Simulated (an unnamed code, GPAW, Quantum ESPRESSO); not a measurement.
# Simulated XPS, UPS and emission spectra of BeS, part 5 of 7

What would valence photoemission of BeS look like, and what sets its shape?

unnamed code, Quantum ESPRESSO 7.5 and GPAW 26.7.0; DFT, PBEsol, plane-wave PAW, default files, scalar-relativistic (the session's first sound run).

So far. Step 2 (The base run): At this level the gap is 2.92 eV on the path. Step 4 (The same cell in Quantum ESPRESSO): At this level the gap is 2.93 eV on the k-mesh of the self-consistent run, which can miss the band edges.

The database entry behind the starting cell differs from later determinations by our own check (0.1 to 0.3 % short, probably kX units), so it need not match the best structure at ambient conditions.

**7. Quantum ESPRESSO: bands**

Level of this step: DFT, PBEsol, plane waves, ultrasoft GBRV pseudopotentials, scalar-relativistic (Quantum ESPRESSO).

The bands are solved at chosen points on the fixed potential.

Contents of bands.in:

```
&control
  calculation = 'bands'
  prefix = 'pes'
  outdir = './tmp'
  pseudo_dir = './pp'
  verbosity = 'high'
/
&system
  ibrav = 0
  nat = 2
  ntyp = 2
  ecutwfc = 40.0
  ecutrho = 200.0
  occupations = 'smearing'
  nbnd = 13
  smearing = 'fd'
  degauss = 0.00147
/
&electrons
  conv_thr = 2e-09
  mixing_beta = 0.5
  electron_maxstep = 120
  diago_full_acc = .true.
/
ATOMIC_SPECIES
S 32.0600 s_pbesol_v1.4.uspp.F.UPF
Be 9.0122 be_pbesol_v1.4.uspp.F.UPF
CELL_PARAMETERS angstrom
 0.000000000 2.425000000 2.425000000
 2.425000000 0.000000000 2.425000000
 2.425000000 2.425000000 0.000000000
ATOMIC_POSITIONS crystal
S 0.750000000 0.750000000 0.750000000
Be 0.000000000 0.000000000 0.000000000
K_POINTS crystal
92
 0.00000000 0.00000000 0.00000000 1
 -0.03333333 -0.03333333 0.00000000 1
 -0.06666667 -0.06666667 0.00000000 1
 -0.10000000 -0.10000000 0.00000000 1
 -0.13333333 -0.13333333 0.00000000 1
 -0.16666667 -0.16666667 0.00000000 1
 ! [... 84 more points ...]
 -0.50000000 -0.48333333 0.01666667 1
 -0.50000000 -0.50000000 0.00000000 1
```

On the command line:

```
$ OMP_NUM_THREADS=1 mpirun -n 4 pw.x -nk 4 -in bands.in > bands.out
```

What it wrote:

```text
[banner, memory and clock lines left out]
Program PWSCF v.7.5 starts

          URL

     Atomic positions and unit cell read from directory:
     ./tmp/pes.save/

     Message from routine setup:
     using ibrav=0 with symmetry is DISCOURAGED, use correct ibrav instead

     G-vector sticks info

     bravais-lattice index     =            0
     lattice parameter (alat)  =       6.4808  a.u.
     unit-cell volume          =     192.4695 (a.u.)^3
     number of atoms/cell      =            2
     number of atomic types    =            2
     number of electrons       =        10.00
     number of Kohn-Sham states=           13
     kinetic-energy cutoff     =      40.0000  Ry
     charge density cutoff     =     200.0000  Ry
     Exchange-correlation= SLA  PW   PSX  PSC
                           (   1   4  10   8   0   0   0)

     celldm(1)=   6.480755  celldm(2)=   0.000000  celldm(3)=   0.000000
     celldm(4)=   0.000000  celldm(5)=   0.000000  celldm(6)=   0.000000

     crystal axes: (cart. coord. in units of alat)
               a(1) = (   0.000000   0.707107   0.707107 )
               a(2) = (   0.707107   0.000000   0.707107 )
               a(3) = (   0.707107   0.707107   0.000000 )

     reciprocal axes: (cart. coord. in units 2 pi/alat)
               b(1) = ( -0.707107  0.707107  0.707107 )
               b(2) = (  0.707107 -0.707107  0.707107 )
               b(3) = (  0.707107  0.707107 -0.707107 )

     PseudoPot. # 1 for S  read from file:
     ./pp/s_pbesol_v1.4.uspp.F.UPF
     Pseudo is Ultrasoft + core correction, Zval =  6.0
     Generated by new atomic code, or converted to UPF format
     Using radial grid of  907 points,  6 beta functions with:
                l(1) =   0
                l(2) =   0
                l(3) =   1
                l(4) =   1
                l(5) =   2
                l(6) =   2
     Q(r) pseudized with  8 coefficients,  rinner =    1.300   1.300   1.300
                                                       1.300   1.300

     PseudoPot. # 2 for Be read from file:
     ./pp/be_pbesol_v1.4.uspp.F.UPF
     Pseudo is Ultrasoft, Zval =  4.0
     Generated by new atomic code, or converted to UPF format
     Using radial grid of  769 points,  6 beta functions with:
                l(1) =   0
                l(2) =   0
                l(3) =   0
                l(4) =   1
                l(5) =   1
                l(6) =   2
     Q(r) pseudized with 10 coefficients,  rinner =    1.000   1.000   1.000
                                                       1.000   1.000

     atomic species   valence    mass     pseudopotential
     S                 6.00    32.06000     S ( 1.00)
     Be                4.00     9.01220     Be( 1.00)

     24 Sym. Ops. (no inversion) found

                                    s                        frac. trans.

      isym =  1     identity

 cryst.   s( 1) = (     1          0          0      )
                  (     0          1          0      )
                  (     0          0          1      )

 cart.    s( 1) = (  1.0000000 -0.0000000  0.0000000 )
                  ( -0.0000000  1.0000000  0.0000000 )
                  ( -0.0000000  0.0000000  1.0000000 )

      isym =  2     180 deg rotation - cart. axis [0,0,1]

 cryst.   s( 2) = (     0          1         -1      )
                  (     1          0         -1      )
                  (     0          0         -1      )

 cart.    s( 2) = ( -1.0000000  0.0000000  0.0000000 )
                  (  0.0000000 -1.0000000  0.0000000 )
                  (  0.0000000 -0.0000000  1.0000000 )

      isym =  3     180 deg rotation - cart. axis [0,1,0]

 cryst.   s( 3) = (     0         -1          1      )
                  (     0         -1          0      )
                  (     1         -1          0      )

 cart.    s( 3) = ( -1.0000000 -0.0000000 -0.0000000 )
                  (  0.0000000  1.0000000 -0.0000000 )
                  (  0.0000000  0.0000000 -1.0000000 )

      isym =  4     180 deg rotation - cart. axis [1,0,0]

 cryst.   s( 4) = (    -1          0          0      )
                  (    -1          0          1      )
                  (    -1          1          0      )

 cart.    s( 4) = (  1.0000000  0.0000000 -0.0000000 )
                  ( -0.0000000 -1.0000000 -0.0000000 )
                  ( -0.0000000 -0.0000000 -1.0000000 )

      isym =  5     120 deg rotation - cart. axis [-1,-1,-1]

 cryst.   s( 5) = (     0          0          1      )
[...]
cart.    s( 5) = (  0.0000000  1.0000000 -0.0000000 )
[...]
isym =  6     120 deg rotation - cart. axis [-1,1,1]

 cryst.   s( 6) = (     1         -1          0      )
[...]
cart.    s( 6) = ( -0.0000000 -1.0000000 -0.0000000 )
[...]
isym =  7     120 deg rotation - cart. axis [1,1,-1]

 cryst.   s( 7) = (    -1          1          0      )
[...]
cart.    s( 7) = ( -0.0000000  1.0000000  0.0000000 )
[...]
isym =  8     120 deg rotation - cart. axis [1,-1,1]

 cryst.   s( 8) = (     0          0         -1      )
[...]
cart.    s( 8) = (  0.0000000 -1.0000000  0.0000000 )
[...]
isym =  9     120 deg rotation - cart. axis [1,1,1]

 cryst.   s( 9) = (     0          1          0      )
[...]
cart.    s( 9) = ( -0.0000000  0.0000000  1.0000000 )
[...]
isym = 10     120 deg rotation - cart. axis [-1,1,-1]

 cryst.   s(10) = (    -1          0          1      )
[...]
cart.    s(10) = (  0.0000000 -0.0000000  1.0000000 )
[...]
isym = 11     120 deg rotation - cart. axis [1,-1,-1]

 cryst.   s(11) = (     1          0         -1      )
[...]
cart.    s(11) = (  0.0000000  0.0000000 -1.0000000 )
[...]
isym = 12     120 deg rotation - cart. axis [-1,-1,1]

 cryst.   s(12) = (     0         -1          0      )
[...]
cart.    s(12) = ( -0.0000000 -0.0000000 -1.0000000 )
[...]
isym = 13     inv. 180 deg rotation - cart. axis [1,1,0]

 cryst.   s(13) = (     1          0         -1      )
[...]
cart.    s(13) = (  0.0000000 -1.0000000  0.0000000 )
[...]
isym = 14     inv. 180 deg rotation - cart. axis [1,-1,0]

 cryst.   s(14) = (     0          1          0      )
[...]
cart.    s(14) = ( -0.0000000  1.0000000  0.0000000 )
[...]
isym = 15     inv.  90 deg rotation - cart. axis [0,0,-1]

[...]
Starting wfcs are    9 randomized atomic wfcs +    4 random wfcs

     Band Structure Calculation
     Davidson diagonalization with overlap

     Computing kpt #:     1  of    23 on this pool

     Computing kpt #:     2  of    23 on this pool

     Computing kpt #:     3  of    23 on this pool

     Computing kpt #:     4  of    23 on this pool

     Computing kpt #:     5  of    23 on this pool

     Computing kpt #:     6  of    23 on this pool

     Computing kpt #:     7  of    23 on this pool

     Computing kpt #:     8  of    23 on this pool

     Computing kpt #:     9  of    23 on this pool

     Computing kpt #:    10  of    23 on this pool

     Computing kpt #:    11  of    23 on this pool

     Computing kpt #:    12  of    23 on this pool

     Computing kpt #:    13  of    23 on this pool

     Computing kpt #:    14  of    23 on this pool

     Computing kpt #:    15  of    23 on this pool

     Computing kpt #:    16  of    23 on this pool

     Computing kpt #:    17  of    23 on this pool

     Computing kpt #:    18  of    23 on this pool

     Computing kpt #:    19  of    23 on this pool

     Computing kpt #:    20  of    23 on this pool

     Computing kpt #:    21  of    23 on this pool

     Computing kpt #:    22  of    23 on this pool

     Computing kpt #:    23  of    23 on this pool

     ethr =  2.00E-11,  avg # of iterations = 44.2

     End of band structure calculation

          k = 0.0000 0.0000 0.0000 (   869 PWs)   bands (ev):

   -92.4802  -8.2384   5.4710   5.4710   5.4710  11.0651  11.0651  11.0651
    11.1808  18.0605  18.0605  20.1882  21.8191

          k =-0.0000-0.0000-0.0471 (   869 PWs)   bands (ev):

   -92.4802  -8.2212   5.3867   5.4204   5.4204  10.9687  11.1414  11.1414
    11.3464  17.8419  18.0840  20.1909  21.8667

          k =-0.0000-0.0000-0.0943 (   857 PWs)   bands (ev):

   -92.4800  -8.1698   5.1504   5.2776   5.2776  10.8459  11.3612  11.3612
    11.6552  17.2945  18.1542  20.2831  22.0092

          k = 0.0000 0.0000-0.1414 (   841 PWs)   bands (ev):

   -92.4798  -8.0849   4.8010   5.0646   5.0646  10.7055  11.7018  11.7018
    12.0399  16.6274  18.2706  20.5074  22.2458

          k = 0.0000 0.0000-0.1886 (   833 PWs)   bands (ev):

   -92.4797  -7.9680   4.3787   4.8073   4.8073  10.5403  12.1368  12.1368
    12.4111  16.0284  18.4322  20.8376  22.5748

          k =-0.0000-0.0000-0.2357 (   821 PWs)   bands (ev):

   -92.4795  -7.8210   3.9152   4.5282   4.5282  10.3517  12.6135  12.6427
    12.6427  15.6916  18.6374  21.2397  22.9925

          k = 0.0000 0.0000-0.2828 (   833 PWs)   bands (ev):

   -92.4797  -7.6468   3.4328   4.2452   4.2452  10.1428  12.5031  13.2008
    13.2008  15.7750  18.8842  21.6782  23.4910

          k = 0.0000 0.0000-0.3300 (   833 PWs)   bands (ev):

   -92.4798  -7.4492   2.9471   3.9709   3.9709   9.9164  12.1460  13.7973
    13.7973  16.2179  19.1692  22.1127  24.0520

          k =-0.0000-0.0000-0.3771 (   833 PWs)   bands (ev):

   -92.4798  -7.2334   2.4702   3.7147   3.7147   9.6744  11.7107  14.4215
    14.4215  16.8521  19.4877  22.4997  24.6213

          k =-0.0000-0.0000-0.4243 (   829 PWs)   bands (ev):

   -92.4797  -7.0062   2.0125   3.4832   3.4832   9.4202  11.3000  15.0648
    15.0648  17.5686  19.8329  22.8022  24.9996

          k =-0.0000-0.0000-0.4714 (   829 PWs)   bands (ev):

   -92.4797  -6.7765   1.5853   3.2812   3.2812   9.1626  10.9562  15.7182
    15.7182  18.3085  20.1946  22.9983  24.7826

          k = 0.0000 0.0000-0.5185 (   817 PWs)   bands (ev):

   -92.4795  -6.5558   1.2012   3.1121   3.1121   8.9173  10.6898  16.3700
    16.3700  19.0325  20.5577  23.0826  24.1303

          k = 0.0000 0.0000-0.5657 (   806 PWs)   bands (ev):

   -92.4793  -6.3582   0.8754   2.9783   2.9783   8.7034  10.4959  17.0002
    17.0002  19.7057  20.8997  23.0613  23.3986

          k = 0.0000 0.0000-0.6128 (   810 PWs)   bands (ev):

   -92.4794  -6.1997   0.6247   2.8817   2.8817   8.5382  10.3654  17.5693
    17.5693  20.2866  21.1894  22.7310  22.7310

          k =-0.0000-0.0000-0.6600 (   798 PWs)   bands (ev):

   -92.4792  -6.0963   0.4657   2.8232   2.8232   8.4343  10.2902  17.9994
    17.9994  20.7103  21.3878  22.2353  22.2353

          k = 0.0000 0.0000-0.7071 (   806 PWs)   bands (ev):

   -92.4793  -6.0603   0.4110   2.8037   2.8037   8.3989  10.2657  18.1677
    18.1677  20.8742  21.4591  22.0443  22.0443

          k = 0.0118 0.0118-0.7071 (   802 PWs)   bands (ev):

[...]
k = 0.0236 0.0236-0.7071 (   798 PWs)   bands (ev):

[...]
k = 0.0354 0.0354-0.7071 (   804 PWs)   bands (ev):

[...]
k = 0.0471 0.0471-0.7071 (   812 PWs)   bands (ev):

[...]
k = 0.0589 0.0589-0.7071 (   816 PWs)   bands (ev):

[...]
k = 0.0707 0.0707-0.7071 (   816 PWs)   bands (ev):

[...]
k = 0.0825 0.0825-0.7071 (   816 PWs)   bands (ev):

[...]
k = 0.0943 0.0943-0.7071 (   816 PWs)   bands (ev):

[...]
k = 0.5303-0.0000-0.5303 (   812 PWs)   bands (ev):

[...]
k = 0.4950-0.0000-0.4950 (   816 PWs)   bands (ev):

[...]
k = 0.3889-0.0000-0.3889 (   820 PWs)   bands (ev):

[...]
k = 0.3182-0.0000-0.3182 (   817 PWs)   bands (ev):

[...]
k = 0.2828-0.0000-0.2828 (   831 PWs)   bands (ev):

[...]
k = 0.2475-0.0000-0.2475 (   829 PWs)   bands (ev):

[...]
k = 0.1414-0.0000-0.1414 (   835 PWs)   bands (ev):

[...]
k = 0.0707-0.0000-0.0707 (   849 PWs)   bands (ev):

[...]
k = 0.0354-0.0000-0.0354 (   865 PWs)   bands (ev):

[...]
k = 0.0000 0.0000 0.0000 (   869 PWs)   bands (ev):

[...]
k = 0.3300-0.0000-0.7071 (   812 PWs)   bands (ev):

[...]
k = 0.2828-0.0000-0.7071 (   812 PWs)   bands (ev):

[...]
k = 0.2593-0.0000-0.7071 (   812 PWs)   bands (ev):

[...]
k = 0.2357-0.0000-0.7071 (   804 PWs)   bands (ev):

[...]
k = 0.2121-0.0000-0.7071 (   816 PWs)   bands (ev):

[...]
k = 0.1886-0.0000-0.7071 (   814 PWs)   bands (ev):

[...]
k = 0.1650 0.0000-0.7071 (   812 PWs)   bands (ev):

   -92.4794  -6.0350   0.6244   2.3634   2.4401   9.5075  11.1845  16.6852
    16.9365  19.9201  19.9825  22.1058  23.2796

          k = 0.1414 0.0000-0.7071 (   812 PWs)   bands (ev):

   -92.4794  -6.0408   0.5686   2.4685   2.5171   9.2350  10.9535  17.0738
    17.2524  20.0489  20.0674  22.0751  23.1126

          k = 0.1179 0.0000-0.7071 (   814 PWs)   bands (ev):

   -92.4794  -6.0462   0.5209   2.5635   2.5918   8.9934  10.7514  17.4157
    17.5305  20.1797  20.2243  22.0478  22.9220

          k = 0.0943 0.0000-0.7071 (   814 PWs)   bands (ev):

   -92.4795  -6.0510   0.4816   2.6458   2.6607   8.7873  10.5811  17.6974
    17.7624  20.3214  20.4538  22.0254  22.7124

          k = 0.0707 0.0000-0.7071 (   814 PWs)   bands (ev):

   -92.4795  -6.0549   0.4508   2.7129   2.7197   8.6211  10.4452  17.9111
    17.9425  20.4879  20.7351  22.0101  22.4932

          k = 0.0471 0.0000-0.7071 (   810 PWs)   bands (ev):

   -92.4794  -6.0579   0.4287   2.7627   2.7652   8.4989  10.3462  18.0570
    18.0689  20.6633  21.0471  22.0059  22.2819

          k = 0.0236 0.0000-0.7071 (   802 PWs)   bands (ev):

   -92.4793  -6.0597   0.4155   2.7933   2.7939   8.4241  10.2859  18.1406
    18.1433  20.8118  21.3314  22.0214  22.1131

          k = 0.0000 0.0000-0.7071 (   806 PWs)   bands (ev):

   -92.4793  -6.0603   0.4110   2.8037   2.8037   8.3989  10.2657  18.1677
    18.1677  20.8742  21.4591  22.0443  22.0443

     XML data file, pseudopotentials, collected wavefunctions

```

This step gave:

```
gap on the path              : 2.928 eV
least direct gap on the path : 5.541 eV
```

Electronic bands along the path, in eV, zero at the valence-band maximum; v1 is the highest filled band, c1 the lowest empty one:

| point | v4 | v3 | v2 | v1 | c1 | c2 | c3 | c4 |
| --- | --- | --- | --- | --- | --- | --- | --- | --- |
| Γ | -13.71 | 0.00 | 0.00 | 0.00 | 5.59 | 5.59 | 5.59 | 5.71 |
| X | -11.53 | -5.06 | -2.67 | -2.67 | 2.93 | 4.79 | 12.70 | 12.70 |
| U | -11.54 | -4.59 | -4.16 | -2.21 | 4.21 | 7.39 | 10.47 | 11.27 |
| jump to K | -11.54 | -4.59 | -4.16 | -2.21 | 4.21 | 7.39 | 10.47 | 11.27 |
| Γ | -13.71 | 0.00 | 0.00 | 0.00 | 5.59 | 5.59 | 5.59 | 5.71 |
| L | -12.08 | -5.85 | -1.04 | -1.04 | 5.37 | 6.46 | 6.46 | 10.99 |
| W | -11.47 | -4.27 | -3.93 | -3.40 | 6.31 | 7.94 | 8.33 | 8.79 |
| X | -11.53 | -5.06 | -2.67 | -2.67 | 2.93 | 4.79 | 12.70 | 12.70 |

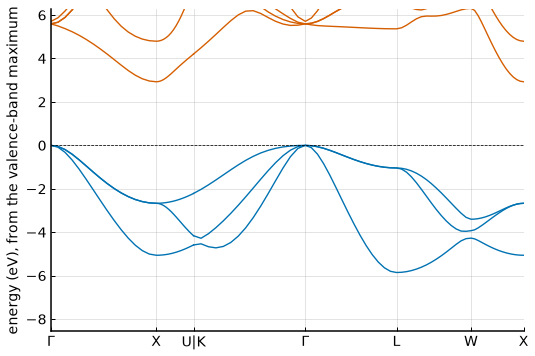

Electronic bands along the path; lines of filled and empty bands in two colours.

The path shows an indirect gap of 2.93 eV (valence top at Γ, conduction bottom at X). The least direct gap is 5.54 eV.

[end of part 5 of 7]

[Logs are printed without paths, hosts, clocks, repeated set-up lines and the standing remarks that a program may print on its own settings, such as how far it seeks lower states.]

[Hosts, paths, dates, database ids (printed as entryN), source tags and the programs' standing remarks are cut or masked in the printed files.]

[Maps of the electrostatic potential energy from the unnamed code leave out the sawtooth potential of an applied field or a dipole correction, so their vacuum need not be flat; work functions include it.]

[Peak lists hold at most the 14 tallest peaks of each spectrum; further lines can be left out.]
